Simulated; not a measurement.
# NaAg2: a trial structure relaxed, part 2 of 2

Where does NaAg2 go from the start given, structure reported for this formula (Fd-3m, No. 227)?

DFT PBE, scalar-relativistic, plane waves, PAW. The steps go on from the part before.

## (3) Full relaxation

The input, input.yaml:

```yaml
crystal:
  lattice:
    - [0.0, 3.9615, 3.9615]
    - [3.9615, 0.0, 3.9615]
    - [3.9615, 3.9615, 0.0]
  atoms:
    - { symbol: Na, position: [0.5, 0.5, 0.5] }
    - { symbol: Na, position: [0.75, 0.75, 0.75] }
    - { symbol: Ag, position: [0.125, 0.125, 0.125] }
    - { symbol: Ag, position: [0.625, 0.125, 0.125] }
    - { symbol: Ag, position: [0.125, 0.125, 0.625] }
    - { symbol: Ag, position: [0.125, 0.625, 0.125] }
basis:
  ecutwfc: 420
kpoints:
  mp_grid: { grid: [8, 8, 8] }
hamiltonian:
  xc: pbe
scf:
  occupations: { method: gaussian, width: 0.1 }
output:
  forces: true
  stress: true
  eigenvalues: true
  write_density: true
  write_potential: true
  elf: true
  volumetric_format: npy
relax:
  adjacent_minimum: "off"
  f_tol: 0.01
  max_steps: 80
  cell: { stress_tol: 0.05 }
```

Command:

```bash
dft run input.yaml --threads 1 --pin off --max-ram 2560MiB --backend cpu --events-out ev --progress --plain --runs-dir out
```

The log of the run:

```text
Warning: RAYON_NUM_THREADS=1 ignored (pool sized by the plan → 1); use --threads N
Engine: dft, aarch64-unknown-linux-gnu
Pseudopotentials: kind: paw
Pseudopotential: Na, paw, valence charge 9, recommended cutoff 420 eV (normal), Na.paw
Pseudopotential: Ag, paw, valence charge 19, recommended cutoff 420 eV (normal), Ag.paw
Functional definition: PBE
  parameter kappa = 0.804
  parameter beta = 0.06672455060314922
  exchange = pbe_x(kappa = kappa, mu = beta*pi^2/3)
  correlation = pbe_c(beta = beta)
Crystal: 6 atoms, lattice volume = 124.339 Å³
Basis set: ecut = 420 eV, 2421 PW (Γ), exchange–correlation on 80×80×80 points (8 copies of the dense FFT grid, shifted against one another)
Bands: 57, of which v1, the nominal top of the filled ones, is band 47 counted from 1 (46 counted from 0)
Symmetry: 48 space group operations
Space group: Fd-3m (ITA 227), of the structure as read, at distance tolerance 5.0e-5 Å
k-points: 29 of 512
Non-local potential: Na, projectors of the file, l = 0: 3, l = 1: 2, l = 2: 1
Non-local potential: Ag, projectors of the file, l = 0: 3, l = 1: 2, l = 2: 2, l = 3: 1
PAW form: soft (Blöchl's): semilocal exchange-correlation on the pseudo side does not see the compensation charge
PAW one-centre angular grid: Na, 110 points (default); XC on 64 Gauss nodes
PAW one-centre angular grid: Ag, 590 points (default); XC on 64 Gauss nodes
Initial density: superposition of atomic densities (neutral atoms: chi_scale 0, normalization atom), corrected by the library's trained network
Initial wavefunctions: pseudopotential atomic-orbital guess
Functional: x = pbe(κ = 0.804, μ = 0.2195149727645171), c = pbe(β = 0.06672455060314922)
SCF iter   1: F=—  HF=-33335.638654 eV  |F-HF|=—  |Δ(HF+E_count)|=         —  Δρ=1.17e-3  dr2=1.39e-3  ethr=1.77e-3  ⟨swp⟩=6.1  Hψ=5351  notcnv=0  defer=47
preconditioner: auto → Kerker (q_TF=auto, 2.604 Å⁻¹)  [metal: Δε(μ)=0.090 eV  Ē_g=13.358 eV  σ=0.100 eV  W_gap=0.48  n_scr=26 (ndim 8)  ℏωp=25.4 eV  f_vac=0.035  D(μ)=0.94/eV (n_scr^D=0)]
SCF iter   2: F=—  HF=-33335.640997 eV  |F-HF|=—  |Δ(HF+E_count)|=   2.34e-3  Δρ=5.38e-4  dr2=3.44e-4  ethr=1.48e-6  ⟨swp⟩=3.3  Hψ=3829  notcnv=0  defer=50
SCF iter   3: F=—  HF=-33335.641091 eV  |F-HF|=—  |Δ(HF+E_count)|=   9.45e-5  Δρ=2.97e-4  dr2=1.49e-4  ethr=3.66e-7  ⟨swp⟩=1.2  Hψ=1546  notcnv=0  defer=50
SCF iter   4: F=—  HF=-33335.641088 eV  |F-HF|=—  |Δ(HF+E_count)|=   3.30e-6  Δρ=7.94e-5  dr2=1.27e-5  ethr=1.59e-7  ⟨swp⟩=2.2  Hψ=2169  notcnv=0  defer=50
SCF iter   5: F=—  HF=-33335.641059 eV  |F-HF|=—  |Δ(HF+E_count)|=   2.89e-5  Δρ=3.63e-5  dr2=1.41e-6  ethr=1.35e-8  ⟨swp⟩=2.0  Hψ=2420  notcnv=0  defer=50
SCF iter   6: F=—  HF=-33335.641058 eV  |F-HF|=—  |Δ(HF+E_count)|=   4.35e-7  Δρ=6.88e-6  dr2=1.62e-7  ethr=1.50e-9  ⟨swp⟩=2.0  Hψ=2420  notcnv=0  defer=50
SCF iter   7: F=-33335.641058 eV  HF=-33335.641058 eV  |F-HF|=1.52e-8  |Δ(HF+E_count)|=   3.12e-8  Δρ=3.14e-6  dr2=2.56e-8  ethr=1.06e-10  ⟨swp⟩=12.6  Hψ=10320  notcnv=0
SCF 1 converged in 7 iterations: F = -33335.641058 eV  dr2 = 2.56e-8
relax step   1: F+E_penalty+E_count = -33335.64105842 eV  Δ(F+E_penalty+E_count) = +0.000e0 eV  max|allowed force component| = 2.313e-18 eV/Å  Δτ_max = 0.0000 Å  P = +1.914 GPa  Ω = 124.339 Å³  (7 SCF iters, dr2 threshold 1.00e-7 eV, accepted)
Crystal: 6 atoms, lattice volume = 129.307 Å³
Basis set: ecut = 420 eV, 2565 PW (Γ), exchange–correlation on 80×80×80 points (8 copies of the dense FFT grid, shifted against one another)
Initial density: handed on by an earlier stage of this run
Initial wavefunctions: those handed on with the density
iter 1 solved again at ethr=3.10e-5 eV; its pass at ethr=3.10e-3 eV (dr2=2.91e-2 eV) is discarded
SCF iter   1: F=—  HF=-33335.675552 eV  |F-HF|=—  |Δ(HF+E_count)|=         —  Δρ=3.77e-3  dr2=3.01e-2  ethr=3.10e-5  ⟨swp⟩=1.9  Hψ=7124  notcnv=0
preconditioner: auto → Kerker (q_TF=auto, 2.587 Å⁻¹)  [metal: Δε(μ)=0.077 eV  Ē_g=13.171 eV  σ=0.100 eV  W_gap=0.41  n_scr=26 (ndim 8)  ℏωp=24.9 eV  f_vac=0.037  D(μ)=0.93/eV (n_scr^D=0)]
SCF iter   2: F=—  HF=-33335.668950 eV  |F-HF|=—  |Δ(HF+E_count)|=   6.60e-3  Δρ=1.51e-3  dr2=6.07e-3  ethr=3.10e-5  ⟨swp⟩=2.4  Hψ=2223  notcnv=0
SCF iter   3: F=—  HF=-33335.667520 eV  |F-HF|=—  |Δ(HF+E_count)|=   1.43e-3  Δρ=7.44e-4  dr2=1.91e-3  ethr=6.46e-6  ⟨swp⟩=1.1  Hψ=1658  notcnv=0
SCF iter   4: F=—  HF=-33335.666853 eV  |F-HF|=—  |Δ(HF+E_count)|=   6.67e-4  Δρ=2.56e-4  dr2=1.91e-4  ethr=2.03e-6  ⟨swp⟩=2.0  Hψ=1988  notcnv=0
SCF iter   5: F=—  HF=-33335.666775 eV  |F-HF|=—  |Δ(HF+E_count)|=   7.86e-5  Δρ=1.17e-4  dr2=2.04e-5  ethr=2.03e-7  ⟨swp⟩=2.1  Hψ=2314  notcnv=0
SCF iter   6: F=—  HF=-33335.666773 eV  |F-HF|=—  |Δ(HF+E_count)|=   1.79e-6  Δρ=3.03e-5  dr2=1.06e-6  ethr=2.17e-8  ⟨swp⟩=2.0  Hψ=2278  notcnv=0
SCF iter   7: F=-33335.666773 eV  HF=-33335.666773 eV  |F-HF|=3.53e-8  |Δ(HF+E_count)|=   1.13e-7  Δρ=1.27e-5  dr2=1.90e-7  ethr=6.38e-10  ⟨swp⟩=9.6  Hψ=10354  notcnv=0
SCF 2 converged in 7 iterations: F = -33335.666773 eV  dr2 = 1.90e-7
  Residual-converged pass: ⟨swp⟩=1.0  Hψ=1769  notcnv=0  max |occ|·‖R‖ = 7.0e-9 eV (tolerance 1.0e-8 eV)  dr2=1.90e-7  dr2_onsite=4.51e-8  max |Δocc| = 1.7e-11
relax step   2: F+E_penalty+E_count = -33335.66677279 eV  Δ(F+E_penalty+E_count) = -2.571e-2 eV  max|allowed force component| = 2.650e-17 eV/Å  Δτ_max = 0.0000 Å  P = -0.095 GPa  Ω = 129.307 Å³  energy of the carried Pulay correction = -1.224e-3 eV  (7 SCF iters, dr2 threshold 6.00e-7 eV, accepted)
Crystal: 6 atoms, lattice volume = 129.063 Å³
iter 1 solved again at ethr=4.66e-8 eV; its pass at ethr=3.10e-3 eV (dr2=4.38e-5 eV) is discarded
SCF iter   1: F=—  HF=-33335.666928 eV  |F-HF|=—  |Δ(HF+E_count)|=         —  Δρ=1.89e-4  dr2=7.46e-5  ethr=4.66e-8  ⟨swp⟩=2.0  Hψ=6317  notcnv=0
preconditioner: auto → Kerker (q_TF=auto, 2.588 Å⁻¹)  [metal: Δε(μ)=0.087 eV  Ē_g=13.145 eV  σ=0.100 eV  W_gap=0.45  n_scr=26 (ndim 8)  ℏωp=24.9 eV  f_vac=0.037  D(μ)=0.98/eV (n_scr^D=0)]
SCF iter   2: F=—  HF=-33335.666914 eV  |F-HF|=—  |Δ(HF+E_count)|=   1.43e-5  Δρ=7.29e-5  dr2=1.41e-5  ethr=4.66e-8  ⟨swp⟩=2.0  Hψ=2271  notcnv=0
SCF iter   3: F=—  HF=-33335.666911 eV  |F-HF|=—  |Δ(HF+E_count)|=   2.92e-6  Δρ=3.66e-5  dr2=4.63e-6  ethr=1.50e-8  ⟨swp⟩=1.1  Hψ=1657  notcnv=0
SCF iter   4: F=—  HF=-33335.666910 eV  |F-HF|=—  |Δ(HF+E_count)|=   1.55e-6  Δρ=1.29e-5  dr2=4.59e-7  ethr=4.93e-9  ⟨swp⟩=2.0  Hψ=1946  notcnv=0
SCF iter   5: F=—  HF=-33335.666910 eV  |F-HF|=—  |Δ(HF+E_count)|=   1.71e-7  Δρ=6.50e-6  dr2=5.86e-8  ethr=4.88e-10  ⟨swp⟩=2.1  Hψ=2368  notcnv=0
SCF iter   6: F=-33335.666910 eV  HF=-33335.666910 eV  |F-HF|=9.68e-10  |Δ(HF+E_count)|=   8.08e-9  Δρ=2.14e-6  dr2=3.10e-9  ethr=2.39e-11  ⟨swp⟩=7.0  Hψ=8413  notcnv=0
SCF 3 converged in 6 iterations: F = -33335.666910 eV  dr2 = 3.10e-9
relax step   3: F+E_penalty+E_count = -33335.66690956 eV  Δ(F+E_penalty+E_count) = -1.368e-4 eV  max|allowed force component| = 3.045e-17 eV/Å  Δτ_max = 0.0000 Å  P = -0.008 GPa  Ω = 129.063 Å³  energy of the carried Pulay correction = -1.165e-3 eV  (6 SCF iters, dr2 threshold 2.25e-8 eV, accepted)
Initial wavefunctions: pseudopotential atomic-orbital guess (no wavefunctions were taken with the density)
iter 1 solved again at ethr=2.63e-8 eV; its pass at ethr=3.10e-3 eV (dr2=2.48e-5 eV) is discarded
SCF iter   1: F=—  HF=-33335.667071 eV  |F-HF|=—  |Δ(HF+E_count)|=         —  Δρ=2.55e-4  dr2=3.28e-6  ethr=2.63e-8  ⟨swp⟩=3.8  Hψ=9506  notcnv=0
preconditioner: auto → Kerker (q_TF=auto, 2.588 Å⁻¹)  [metal: Δε(μ)=0.087 eV  Ē_g=13.147 eV  σ=0.100 eV  W_gap=0.45  n_scr=26 (ndim 8)  ℏωp=24.9 eV  f_vac=0.037  D(μ)=0.97/eV (n_scr^D=0)]
SCF iter   2: F=—  HF=-33335.667744 eV  |F-HF|=—  |Δ(HF+E_count)|=   6.73e-4  Δρ=1.29e-4  dr2=7.93e-7  ethr=3.49e-9  ⟨swp⟩=2.0  Hψ=2479  notcnv=0
SCF iter   3: F=—  HF=-33335.667971 eV  |F-HF|=—  |Δ(HF+E_count)|=   2.27e-4  Δρ=2.42e-5  dr2=3.99e-8  ethr=8.43e-10  ⟨swp⟩=2.0  Hψ=2536  notcnv=0
SCF iter   4: F=—  HF=-33335.667979 eV  |F-HF|=—  |Δ(HF+E_count)|=   7.74e-6  Δρ=1.74e-6  dr2=4.60e-9  ethr=4.25e-11  ⟨swp⟩=2.0  Hψ=2549  notcnv=0
SCF iter   5: F=—  HF=-33335.667979 eV  |F-HF|=—  |Δ(HF+E_count)|=   1.64e-8  Δρ=4.98e-7  dr2=8.57e-10  ethr=4.90e-12  ⟨swp⟩=1.9  Hψ=1712  notcnv=0
SCF iter   6: F=—  HF=-33335.667979 eV  |F-HF|=—  |Δ(HF+E_count)|=  2.11e-10  Δρ=2.99e-7  dr2=1.71e-10  ethr=1.00e-12  ⟨swp⟩=2.0  Hψ=2503  notcnv=0
SCF iter   7: F=-33335.667979 eV  HF=-33335.667979 eV  |F-HF|=7.28e-12  |Δ(HF+E_count)|=  7.28e-11  Δρ=9.52e-8  dr2=3.16e-11  ethr=1.00e-12  ⟨swp⟩=5.7  Hψ=6302  notcnv=0
SCF 4 converged in 7 iterations: F = -33335.667979 eV  dr2 = 3.16e-11
relax step   4: F+E_penalty+E_count = -33335.66797905 eV  Δ(F+E_penalty+E_count) = -1.069e-3 eV  max|allowed force component| = 3.200e-17 eV/Å  Δτ_max = 0.0000 Å  P = -0.018 GPa  Ω = 129.063 Å³  stress off target by 1.78e-2 GPa  SCF on the basis re-selected at this cell (its energy is not comparable with the rows above)  (7 SCF iters)
basis re-selected at this cell: Δ(F+E_penalty+E_count) = -1.069e-3 eV, ΔP = -0.010 GPa vs the last step (what re-selecting the basis moved, of the pressure what is left beyond the Pulay correction that the steps carried, after the strain that the cell walked since its last selection, with what the two solves' SCF thresholds leave and, on support functions, any second-order correction that the steps lacked; it is no measure of the basis error at this ecutwfc). This SCF's stress stands 1.78e-2 GPa from its target on what of the cell is left free (relax.cell.stress_tol is 5.00e-2 GPa) and its largest allowed force component is 3.20e-17 eV/Å (relax.f_tol is 1.00e-2 eV/Å): within both
SCF converged after 7 iterations
Free energy (F): -33335.667979 eV
Harris-Foulkes:  -33335.667979 eV  (|F-HF|=7.28e-12)
Internal energy: -33335.663116 eV  (E = F + TS)
E sigma→0 (E₀):  -33335.665547 eV
Entropy (-TS):   -0.004863 eV (-0.811 meV/atom)
Fermi energy:    10.199453 eV
--- Per-component energies (eV) ---
  E_band       = -1801.900553
  E_kinetic    = 2350.935583
  E_local      = -14556.748722  (includes V_loc(G=0)·N_el)
  E_nonlocal   = 548.446258
  E_hartree    = 6310.125736
  E_xc         = -817.032129
  E_vxc        = -1039.024878  (∫ρ·V_xc dr)
  E_paw        = -16133.801271  (= ΣΔE_a)
  E_vpaw       = -1725.761110  (= ΣTr[D̂ρ^β])
  E_aug_tail   = 0.001153  (compensation charges beyond the density's cutoff)
  E_ewald      = -11037.589723
  E_smearing   = -0.004863  (= −TS)
  E_closure    = 0.000000  (closes the sum)
  Σ components = -33335.667979   (vs F -33335.667979, Δ=0.00e0)
--- Forces (eV/Å), atoms counted from 1 ---
  atom   1  Na     0.00000000     0.00000000     0.00000000
  atom   2  Na    -0.00000000    -0.00000000    -0.00000000
  atom   3  Ag     0.00000000    -0.00000000     0.00000000
  atom   4  Ag     0.00000000    -0.00000000     0.00000000
  atom   5  Ag     0.00000000    -0.00000000     0.00000000
  atom   6  Ag     0.00000000    -0.00000000     0.00000000
  max |Σ_I F_I| component: 6.94e-18 eV/Å
--- Stress (GPa, compression-positive) ---
       -0.017779       0.000000       0.000000
        0.000000      -0.017779       0.000000
        0.000000       0.000000      -0.017779
  P = ⅓ Tr σ = -0.0178 GPa (-0.178 kbar)
--- Band table (eV; the first three rows and the last of 29) ---
  k-point 0: bands = ["-81.8152", "-81.8002", "-81.8002", "-81.8002", "-45.3919", "-45.3201", "-45.3201", "-45.3201", "-45.2997", "-45.2997", "-45.2428", "-45.2428", "-45.2428", "-45.2176", "-45.2176", "-45.2176", "-42.1373", "-42.1338", "-14.0703", "-14.0703", "-14.0703", "-14.0492", "-14.0492", "-14.0492", "3.3302", "4.5183", "4.5183", "4.5183", "4.6690", "4.8928", "4.8928", "5.1926", "5.1926", "5.1926", "6.3675", "6.3675", "6.3675", "6.4760", "6.4760", "6.5635", "6.5635", "6.5635", "7.4064", "7.4064", "7.4064", "10.7578", "11.4216", "11.4216", "11.4216", "13.4944", "13.4944", "13.7268", "13.7268", "13.7268", "15.1254", "16.7404", "16.7404"]
  k-point 1: bands = ["-81.8147", "-81.8006", "-81.8002", "-81.8002", "-45.3878", "-45.3189", "-45.3183", "-45.3183", "-45.2987", "-45.2987", "-45.2447", "-45.2447", "-45.2428", "-45.2230", "-45.2184", "-45.2184", "-42.1372", "-42.1339", "-14.0707", "-14.0707", "-14.0702", "-14.0494", "-14.0489", "-14.0489", "3.4150", "4.5365", "4.5680", "4.5680", "4.7557", "4.9222", "4.9222", "5.1955", "5.2317", "5.2317", "6.3304", "6.3304", "6.3651", "6.4499", "6.4499", "6.4597", "6.5572", "6.5572", "7.2662", "7.2662", "7.4064", "10.1727", "11.0807", "11.4673", "11.4673", "13.2344", "13.2344", "13.9676", "13.9676", "14.4878", "15.5962", "16.2083", "17.2041"]
  k-point 2: bands = ["-81.8136", "-81.8018", "-81.8002", "-81.8002", "-45.3775", "-45.3145", "-45.3145", "-45.3142", "-45.2947", "-45.2947", "-45.2509", "-45.2509", "-45.2428", "-45.2382", "-45.2201", "-45.2201", "-42.1369", "-42.1341", "-14.0714", "-14.0714", "-14.0700", "-14.0498", "-14.0481", "-14.0481", "3.6329", "4.5992", "4.6819", "4.6819", "4.9803", "5.0249", "5.0249", "5.2533", "5.3549", "5.3549", "6.1839", "6.1854", "6.1854", "6.3591", "6.4078", "6.4078", "6.5430", "6.5430", "6.9226", "6.9226", "7.4064", "8.8317", "10.9439", "11.5781", "11.5781", "12.7644", "12.7644", "14.5979", "14.5979", "14.9799", "16.0599", "17.2595", "18.3233"]
  k-point 28: bands = ["-81.8077", "-81.8077", "-81.8002", "-81.8002", "-45.3286", "-45.3286", "-45.2992", "-45.2992", "-45.2775", "-45.2775", "-45.2760", "-45.2760", "-45.2532", "-45.2532", "-45.2325", "-45.2325", "-42.1355", "-42.1355", "-14.0749", "-14.0749", "-14.0599", "-14.0599", "-14.0449", "-14.0449", "4.7078", "4.7078", "4.9429", "4.9429", "5.3040", "5.3040", "5.3906", "5.3906", "5.6981", "5.6981", "5.8383", "5.8383", "5.9975", "5.9975", "6.1565", "6.1565", "6.4088", "6.4088", "6.5745", "6.5745", "7.3174", "7.3174", "8.9777", "8.9777", "13.1177", "13.1177", "14.0516", "14.0516", "17.8387", "17.8387", "18.1306", "18.1306", "18.7130"]
--- Relaxed structure (3 steps of the walk, 3 accepted, 1 SCFs on fresh bases) ---
  F+E_penalty+E_count = -33335.66797905 eV   max|allowed force component| = 3.200e-17 eV/Å   (the final SCF, on the basis selected at the relaxed cell)
  cell:  # Å, volume = 129.0635 Å³
    - [2.9457619565177624e-34, 4.011047467793764, 4.011047467793764]
    - [4.011047467793764, 7.643058049343384e-34, 4.011047467793764]
    - [4.011047467793764, 4.011047467793764, 3.4552991598073216e-34]
  atoms:
    - { symbol: Na, position: [0.5, 0.5, 0.5] }
    - { symbol: Na, position: [0.7499999999999999, 0.7499999999999999, 0.7499999999999999] }
    - { symbol: Ag, position: [0.125, 0.125, 0.125] }
    - { symbol: Ag, position: [0.625, 0.125, 0.125] }
    - { symbol: Ag, position: [0.125, 0.125, 0.625] }
    - { symbol: Ag, position: [0.125, 0.625, 0.125] }
```

It took 46 s on 1 thread of Arm Neoverse V2, shared host; peak memory 0.47 GiB.

Step by step:

```csv
step,energy from step 1 (eV/cell),largest force component (eV/Å),pressure (GPa),volume (Å³)
1,0.0000,0.0000,1.91,124.34
2,-0.0257,0.0000,-0.09,129.31
3,-0.0259,0.0000,-0.01,129.06
4,-0.0269,0.0000,-0.02,129.06
```

Step 1 is the start. Step 4 repeats the geometry before it on a plane-wave basis chosen anew for that cell, so its energy need not be comparable with the rows above.

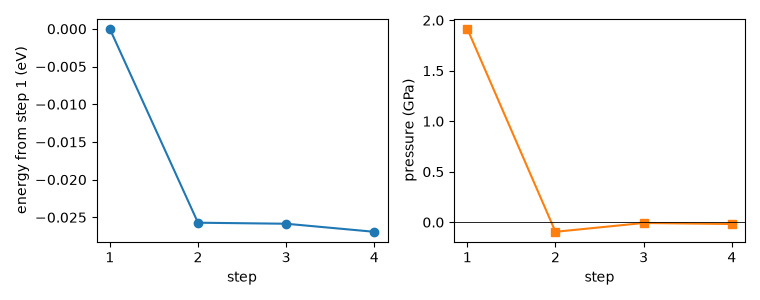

Energy and pressure along the relaxation.

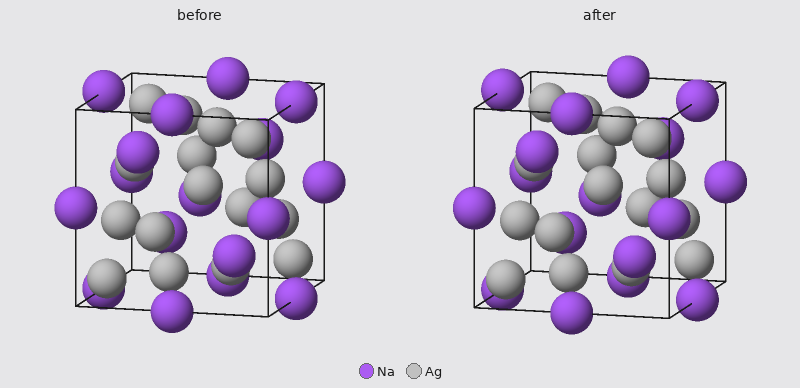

The structure before (left) and after (right) the relaxation, drawn at the same scale. The change is too small to see at this scale.

Lengths and angles in the start's conventional setting:

|  | before | after | change |
| --- | --- | --- | --- |
| a (Å) | 7.923 | 8.022 | +1.3 % |
| b (Å) | 7.923 | 8.022 | +1.3 % |
| c (Å) | 7.923 | 8.022 | +1.3 % |
| volume (Å³/atom) | 20.72 | 21.51 | +3.8 % |
| shortest distance (Å) | 2.801 | 2.836 | +1.3 % |
| space group (0.01 Å) | Fd-3m | Fd-3m | same |

The run keeps the 48 symmetry operations of the start, so it could not have lowered the symmetry.

Axes a, b and c in the maps are those of this run's conventional cell (a, b, c = 8.022, 8.022, 8.022 Å).

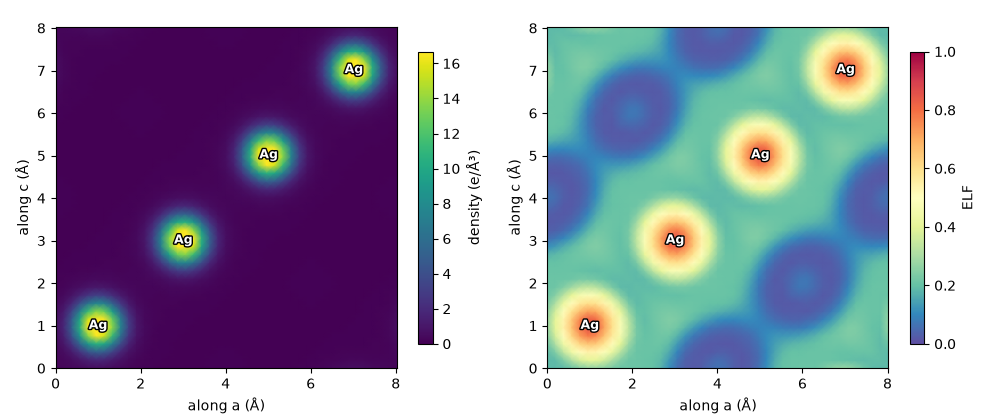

Density (left) and ELF (right) in a lattice plane of the grid's cell (edges 8.02 and 8.02 Å, at 0.125 of the third edge), which holds Ag. Only atoms in the plane are labelled; the density scale stops at 16.68 e/Å³. Both are smooth fields of the valence electrons: close to the nuclei they are not physical.

## (4) Results

The summary covers parts 1 to 2. Changes of volume or cell count from the first structure of part 1.

Formation energies count from the elements, computed with the same settings in runs not shown here.

| quantity | value |
| --- | --- |
| cell (conventional) | a = 8.022 Å, b = 8.022 Å, c = 8.022 Å, α = 90.00°, β = 90.00°, γ = 90.00° |
| space group | Fd-3m (No. 227) |
| volume | 21.51 Å³/atom |
| gap on the mesh | none (metal) |
| formation energy from the elements | -0.105 eV/atom |

In words: The space group stayed Fd-3m, and from the first guess the volume went from 20.72 to 21.51 Å³/atom. With -0.10 eV/atom it lies under the elements, which doesn't yet make it stable against other compounds of them.
